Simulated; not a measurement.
**C₆H₅O radical: one molecule under many settings**

Aim: run C₆H₅O radical under a spread of inputs, and see what each costs and gives.

Computed with an electronic-structure code, Gaussian basis. Level: the settings change from run to run.

## Step 1: The relaxed structure

The structure was relaxed beforehand with PBE0-D4 in a triple-zeta def2 set.

SMILES `[O]c1ccccc1`, 12 atoms, charge 0, spin multiplicity 2.

Atoms are counted from 1 here; the program's logs count them from 0.

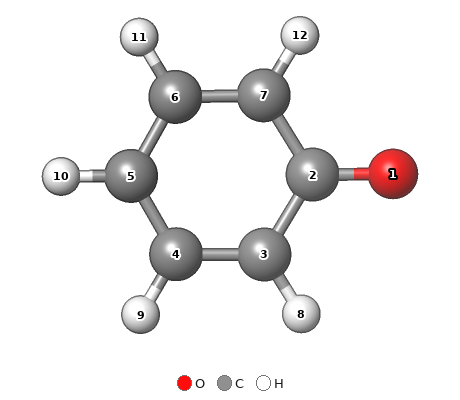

The structure; oxygen red, carbon grey, hydrogen white; atoms are numbered from 1 in the order of the file.

## Step 2: RPA/pcseg-2

This run has restricted open-shell orbitals, relativity set to none.

Input file in.yaml:

```yaml
crystal:
  periodic: [false, false, false]
  atoms:
    - {symbol: O, position_ang: [-0.215571, -2.640280, -0.217278]}
    - {symbol: C, position_ang: [-0.114503, -1.402459, -0.115412]}
    - {symbol: C, position_ang: [-0.746269, -0.682094, 0.964912]}
    - {symbol: C, position_ang: [-0.627227, 0.677921, 1.064986]}
    - {symbol: C, position_ang: [0.113750, 1.393178, 0.114648]}
    - {symbol: C, position_ang: [0.742336, 0.731834, -0.948973]}
    - {symbol: C, position_ang: [0.639366, -0.627548, -1.072673]}
    - {symbol: H, position_ang: [-1.311399, -1.265730, 1.681945]}
    - {symbol: H, position_ang: [-1.105153, 1.210307, 1.879604]}
    - {symbol: H, position_ang: [0.201667, 2.469795, 0.203255]}
    - {symbol: H, position_ang: [1.310501, 1.305399, -1.672618]}
    - {symbol: H, position_ang: [1.112505, -1.170314, -1.882416]}
basis:
  gaussian: {orbitals: pcseg-2}
magnetization: {spin_polarized: false, initial_magnetization: 1}
hamiltonian: {xc: {name: HF}, pseudopotentials: {relativity: none}}
correlation: {method: rpa}
```

The run is started by

```console
$ dft run in.yaml --threads 2 --pin off --events-out ev --progress --plain --max-ram 32768MiB --backend cuda --devices 0, --max-vram 18GiB
```

The log of the run:

```text
Functional definition: HF
  name "HF"
  cite "Fock, Z. Phys. 61, 126 (1930) doi:10.1007/BF01340294"
  parent pbe
  exchange = exact_x
  correlation = 0
1683 factors; integrals over basis functions are off by at most 1.1e-3 eV
mean field evaluation 1: about -8295.5053 eV, gradient 4.2e1 eV
mean field evaluation 2: about -8295.5310 eV, gradient 4.2e1 eV
mean field evaluation 4: about -8300.0272 eV, gradient 8.3e0 eV
mean field evaluation 8: about -8300.2034 eV, gradient 5.0e-1 eV
mean field evaluation 16: about -8300.2073 eV, gradient 5.9e-6 eV
mean field evaluation 32: about -8300.1541 eV, gradient 6.9e-1 eV
mean field -8300.20726308 eV, -305.0269908357 hartree, gradient 3.0e-6 eV, S^2 0.750000; 3 other end points of the search recorded, 0 dependent functions left out
mean field evaluation 64: about -8301.2562 eV, gradient 7.5e-3 eV
unrestricted determinant -8301.25622392 eV, -305.0655394356 hartree, S^2 1.3154
7 core orbitals not correlated: weight in the atoms' cores, before any rotation towards them, 1.000 or more for the frozen orbitals, at most 0.000 for the correlated occupied ones
reference -8300.20726308 eV, -305.0269908357 hartree; 18, 17 occupied and 255, 256 virtual orbitals, 1683 factors
Total energy: -8335.98230438 eV, -306.3416993542 hartree
```

Run time: 7 s. Hardware: 1 × H100 (card shared with other runs) with 2 threads of AMD EPYC 7R13, shared host; peak host memory 1.3 GiB.

## Step 3: RPBE/def2-mTZVP

Options: multiplicity 4, D3(BJ) dispersion.

in.yaml, as its differences from that of step 2:

```diff
@@ -16,5 +16,5 @@
 basis:
-  gaussian: {orbitals: pcseg-2}
-magnetization: {spin_polarized: false, initial_magnetization: 1}
-hamiltonian: {xc: {name: HF}, pseudopotentials: {relativity: none}}
-correlation: {method: rpa}
+  gaussian: {orbitals: def2-mTZVP}
+magnetization: {spin_polarized: true, initial_magnetization: 3}
+hamiltonian: {xc: {name: RPBE}, dispersion: d3bj}
+output: {forces: true}
```

The run is started by

```console
$ dft run in.yaml --threads 2 --pin off --events-out ev --progress --plain --max-ram 32768MiB --backend cpu
```

The log of the run, shortened:

```text
Functional definition: RPBE
  name "RPBE"
  cite "Hammer, Hansen & Nørskov, Phys. Rev. B 59, 7413 (1999) doi:10.1103/PhysRevB.59.7413"
  cite "Perdew, Burke & Ernzerhof, Phys. Rev. Lett. 77, 3865 (1996) doi:10.1103/PhysRevLett.77.3865"
[...]
1476 factors; their error is unknown
[...]
mean field -8347.91981502 eV, -306.7803947788 hartree, gradient 3.5e-5 eV, S^2 3.760111; 8 other end points of the search recorded, 0 dependent functions left out
[...]
reference -8347.91985926 eV, -306.7803964045 hartree; 26, 23 occupied and 127, 130 virtual orbitals, 1476 factors
Total energy: -8349.55502680 eV, -306.8404877031 hartree
Atom 0 at    -0.215571    -2.640280    -0.217278 Å, force     0.232365    -1.141077     0.127476 eV/Å
Atom 1 at    -0.114503    -1.402459    -0.115412 Å, force    -0.910713     0.768017    -0.598785 eV/Å
Atom 2 at    -0.746269    -0.682094     0.964912 Å, force    -0.504969    -4.287681     0.255649 eV/Å
Atom 3 at    -0.627227     0.677921     1.064986 Å, force     0.478313     4.332568     0.482026 eV/Å
Atom 4 at     0.113750     1.393178     0.114648 Å, force     0.258027     0.023757     0.176061 eV/Å
Atom 5 at     0.742336     0.731834    -0.948973 Å, force     0.516202     4.334126     0.426331 eV/Å
Atom 6 at     0.639366    -0.627548    -1.072673 Å, force     0.158552    -4.261619    -0.720058 eV/Å
Atom 7 at    -1.311399    -1.265730     1.681945 Å, force     0.018622    -0.179821     0.163803 eV/Å
Atom 8 at    -1.105153     1.210307     1.879604 Å, force    -0.317288     0.158212     0.008468 eV/Å
Atom 9 at     0.201667     2.469795     0.203255 Å, force     0.020089     0.261366     0.020660 eV/Å
Atom 10 at     1.310501     1.305399    -1.672618 Å, force    -0.112792     0.166263    -0.292260 eV/Å
Atom 11 at     1.112505    -1.170314    -1.882416 Å, force     0.163591    -0.174110    -0.049371 eV/Å
Dipole moment:     0.048732     0.530774     0.047350 e Å
```

Run time: 36 s. Hardware: 2 threads of AMD EPYC 7R13, shared host; peak memory 0.49 GiB.

Largest force 4.386 eV/Å, dipole 2.57 D, ⟨S²⟩ 3.760.

## Step 4: B2PLYP/aug-cc-pVTZ

Options: multiplicity 4, density fitting with cc-pVTZ-jkfit, a grid of angular degree 23, the search for lower states set to light.

in.yaml, as its differences from that of step 3:

```diff
@@ -16,5 +16,5 @@
 basis:
-  gaussian: {orbitals: def2-mTZVP}
+  gaussian: {orbitals: aug-cc-pVTZ, fitting: {mean_field: cc-pVTZ-jkfit}, final_grid: {core_spheres: 8, valence_spheres: 7, degree: 23}}
 magnetization: {spin_polarized: true, initial_magnetization: 3}
-hamiltonian: {xc: {name: RPBE}, dispersion: d3bj}
-output: {forces: true}
+hamiltonian: {xc: {name: B2PLYP}}
+scf: {lower_state_search: light}
```

The run is started by

```console
$ dft run in.yaml --threads 2 --pin off --events-out ev --progress --plain --max-ram 32768MiB --backend cuda --devices 0, --max-vram 18GiB
```

The log of the run, shortened:

```text
Functional definition: B2PLYP
  name "B2PLYP"
  cite "Grimme, J. Chem. Phys. 124, 034108 (2006) doi:10.1063/1.2148954"
  cite "Becke, Phys. Rev. A 38, 3098 (1988) doi:10.1103/PhysRevA.38.3098"
  cite "Lee, Yang & Parr, Phys. Rev. B 37, 785 (1988) doi:10.1103/PhysRevB.37.785"
[...]
703 factors; integrals over basis functions are off by at most 7.1e-1 eV
[...]
mean field -8330.87734630 eV, -306.1540956049 hartree, gradient 2.8e-6 eV, S^2 3.831991; 11 other end points of the search recorded, 0 dependent functions left out
7 core orbitals not correlated: weight in the atoms' cores, before any rotation towards them, 1.000 or more for the frozen orbitals, at most 0.000 for the correlated occupied ones
reference -8330.87756395 eV, -306.1541036036 hartree; 19, 16 occupied and 411, 414 virtual orbitals, 703 factors
second order -36.82063911 eV of doubles, -0.00000000 eV of singles
Total energy: -8340.81913651 eV, -306.5194496565 hartree
```

It took 17 s on 1 × H100 (card shared with other runs) with 2 threads of AMD EPYC 7R13, shared host; peak host memory 1.5 GiB.

⟨S²⟩ 3.832.

## Step 5: BLYP/x2c-TZVPPall

in.yaml, as its differences from that of step 4:

```diff
@@ -16,5 +16,4 @@
 basis:
-  gaussian: {orbitals: aug-cc-pVTZ, fitting: {mean_field: cc-pVTZ-jkfit}, final_grid: {core_spheres: 8, valence_spheres: 7, degree: 23}}
-magnetization: {spin_polarized: true, initial_magnetization: 3}
-hamiltonian: {xc: {name: B2PLYP}}
-scf: {lower_state_search: light}
+  gaussian: {orbitals: x2c-TZVPPall}
+magnetization: {spin_polarized: true, initial_magnetization: 1}
+hamiltonian: {xc: {name: BLYP}}
```

The command is unchanged.

The log of the run:

```text
Functional definition: BLYP
  name "BLYP"
  cite "Becke, Phys. Rev. A 38, 3098 (1988) doi:10.1103/PhysRevA.38.3098"
  cite "Lee, Yang & Parr, Phys. Rev. B 37, 785 (1988) doi:10.1103/PhysRevB.37.785"
  parameter beta = 0.0042
  parameter a = 0.04918
  parameter b = 0.132
  parameter c = 0.2533
  parameter d = 0.349
  exchange = b88_x(beta = beta)
  correlation = lyp_c(a = a, b = b, c = c, d = d)
1526 factors; their error is unknown
mean field evaluation 1: about -8339.1158 eV, gradient 5.5e1 eV
mean field evaluation 2: about -8321.5465 eV, gradient 8.2e1 eV
mean field evaluation 4: about -8353.3022 eV, gradient 8.6e0 eV
mean field evaluation 8: about -8353.5924 eV, gradient 1.9e-1 eV
mean field evaluation 16: about -8353.5422 eV, gradient 1.2e-2 eV
mean field evaluation 32: about -8353.3543 eV, gradient 1.4e0 eV
mean field -8353.54223117 eV, -306.9870147611 hartree, gradient 3.8e-5 eV, S^2 0.762131; 3 other end points of the search recorded, 0 dependent functions left out
reference -8353.54260701 eV, -306.9870285732 hartree; 25, 24 occupied and 262, 263 virtual orbitals, 1526 factors
Total energy: -8353.54260701 eV, -306.9870285732 hartree
Relativity: scalar
```

Wall time 4.8 s (1 × H100 (card shared with other runs) with 2 threads of AMD EPYC 7R13, shared host); peak host memory 0.88 GiB.

⟨S²⟩ 0.762.

## Step 6: CAM-B3LYP/cc-pVDZ

Options: restricted open-shell orbitals, D3(BJ) with three-body dispersion, relativity set to none.

in.yaml, as its differences from that of step 5:

```diff
@@ -16,4 +16,5 @@
 basis:
-  gaussian: {orbitals: x2c-TZVPPall}
-magnetization: {spin_polarized: true, initial_magnetization: 1}
-hamiltonian: {xc: {name: BLYP}}
+  gaussian: {orbitals: cc-pVDZ}
+magnetization: {spin_polarized: false, initial_magnetization: 1}
+hamiltonian: {xc: {name: CAM-B3LYP}, dispersion: d3bjatm, pseudopotentials: {relativity: none}}
+output: {forces: true}
```

The run is started by

```console
$ dft run in.yaml --threads 2 --pin off --events-out ev --progress --plain --max-ram 32768MiB --backend cpu
```

The log of the run, shortened:

```text
Functional definition: CAM-B3LYP
  name "CAM-B3LYP"
  cite "Yanai, Tew & Handy, Chem. Phys. Lett. 393, 51 (2004) doi:10.1016/j.cplett.2004.06.011"
  cite "Iikura, Tsuneda, Yanai & Hirao, J. Chem. Phys. 115, 3540 (2001) doi:10.1063/1.1383587"
  cite "Becke, Phys. Rev. A 38, 3098 (1988) doi:10.1103/PhysRevA.38.3098"
  cite "Lee, Yang & Parr, Phys. Rev. B 37, 785 (1988) doi:10.1103/PhysRevB.37.785"
  cite "Vosko, Wilk & Nusair, Can. J. Phys. 58, 1200 (1980) doi:10.1139/p80-159"
[...]
  # Exact exchange under (alpha + beta erf(omega r))/r, Becke's under what is left of 1/r.
[...]
1135 factors; integrals over basis functions are off by at most 1.1e-3 eV
410 factors; integrals over basis functions are off by at most 7.2e-6 eV
[...]
mean field -8345.10154694 eV, -306.6768253370 hartree, gradient 2.6e-5 eV, S^2 0.750000; 2 other end points of the search recorded, 0 dependent functions left out
[...]
Atom 2 at    -0.746269    -0.682094     0.964912 Å, force     0.049580     0.037878    -0.065859 eV/Å
Atom 3 at    -0.627227     0.677921     1.064986 Å, force     0.022229     0.050897    -0.022721 eV/Å
Atom 4 at     0.113750     1.393178     0.114648 Å, force    -0.008661    -0.107317    -0.008804 eV/Å
Atom 5 at     0.742336     0.731834    -0.948973 Å, force    -0.014161     0.049499     0.030944 eV/Å
Atom 6 at     0.639366    -0.627548    -1.072673 Å, force    -0.043935     0.034165     0.071620 eV/Å
Atom 7 at    -1.311399    -1.265730     1.681945 Å, force    -0.133069    -0.165077     0.163271 eV/Å
Atom 8 at    -1.105153     1.210307     1.879604 Å, force    -0.117097     0.131956     0.200098 eV/Å
Atom 9 at     0.201667     2.469795     0.203255 Å, force     0.022149     0.272066     0.022347 eV/Å
Atom 10 at     1.310501     1.305399    -1.672618 Å, force     0.139613     0.142064    -0.177458 eV/Å
Atom 11 at     1.112505    -1.170314    -1.882416 Å, force     0.106925    -0.155626    -0.189641 eV/Å
Dipole moment:     0.061695     0.755712     0.062186 e Å
```

Run time: 7.5 s. Hardware: 2 threads of AMD EPYC 7R13, shared host; peak memory 0.42 GiB.

Largest force 0.274 eV/Å, dipole 3.65 D.

(Continued in part 2 of 2.)
